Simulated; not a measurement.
**C₂H₂B: single-point calculation**

The run: single-point calculation of C₂H₂B, multiplicity 2, SMILES B=C=[CH]. Method and program: UKS r2SCAN-D4/def2-TZVPP.

The geometry is a minimum found at another level. The geometry comes from this level: PBE0-D4/def2-TZVP.

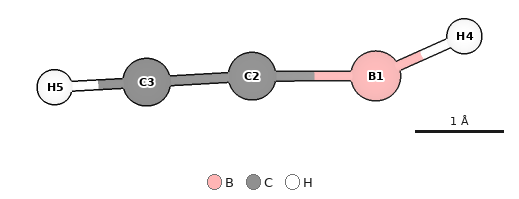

Fig. 1: The input geometry (ball-and-stick view, seen at an oblique angle; atoms are numbered from 1 in the order of the input). Bond lengths as drawn: B–C 1.45 Å, B–H 1.18 Å, C–C 1.22 Å and C–H 1.07 Å.

Summary

```tsv
quantity	value
outcome	converged
total energy	−2777.8592 eV
mean-field energy	−2777.8446 eV
dispersion energy	−0.0146 eV
⟨S²⟩	0.769
SCF solution under orbital rotations	stable
hardware	2 threads of Intel Xeon, 15 GiB of memory available, shared host
wall time	2.4 s (CPU time 4.4 s)
peak memory	0.21 GiB
```

Input
```yaml
crystal:
  periodic: [false, false, false]
  atoms:
    - {symbol: B, position_ang: [-1.273048, 0.546134, -0.071926]}
    - {symbol: C, position_ang: [0.072844, 0.014043, -0.077450]}
    - {symbol: C, position_ang: [1.222100, -0.386036, -0.180358]}
    - {symbol: H, position_ang: [-2.246572, 0.562850, 0.596544]}
    - {symbol: H, position_ang: [2.224676, -0.736991, -0.266810]}
basis:
  gaussian: {orbitals: def2-TZVPP}
magnetization: {spin_polarized: true, initial_magnetization: 1}
hamiltonian: {xc: r2scan, dispersion: d4}
```

Launched with:
```bash
dft run in.yaml --threads 2 --pin off --events-out ev --progress --plain --max-ram 4352MiB
```

Log
```
Functional definition: r2SCAN
  name "r2SCAN"
  cite "Furness, Kaplan, Ning, Perdew & Sun, J. Phys. Chem. Lett. 11, 8208 (2020) doi:10.1021/acs.jpclett.0c02405"
  cite "Furness, Kaplan, Ning, Perdew & Sun, J. Phys. Chem. Lett. 11, 9248 (2020) doi:10.1021/acs.jpclett.0c03077"
  parent r2scan
  parameter k0 = 0.174
  parameter k1 = 0.065
  parameter a1 = 4.9479
  exchange = r2scan_x(k0 = k0, k1 = k1, a1 = a1)
  correlation = r2scan_c
647 factors; their error is unknown
mean field evaluation 1: about -2770.6803 eV, gradient 3.7e1 eV
mean field evaluation 2: about -2739.4740 eV, gradient 7.5e1 eV
mean field evaluation 4: about -2776.6607 eV, gradient 1.5e1 eV
mean field evaluation 8: about -2777.8571 eV, gradient 1.9e-1 eV
mean field evaluation 16: about -2777.8446 eV, gradient 9.9e-4 eV
mean field evaluation 32: about -2777.2469 eV, gradient 2.1e-3 eV
mean field -2777.84459231 eV, -102.0839058766 hartree, gradient 2.5e-5 eV, S^2 0.768975; 3 other end points of the search recorded, 0 dependent functions left out
reference -2777.84460601 eV, -102.0839063800 hartree; 10, 9 occupied and 111, 112 virtual orbitals, 647 factors
Total energy: -2777.85923036 eV, -102.0844438150 hartree
```
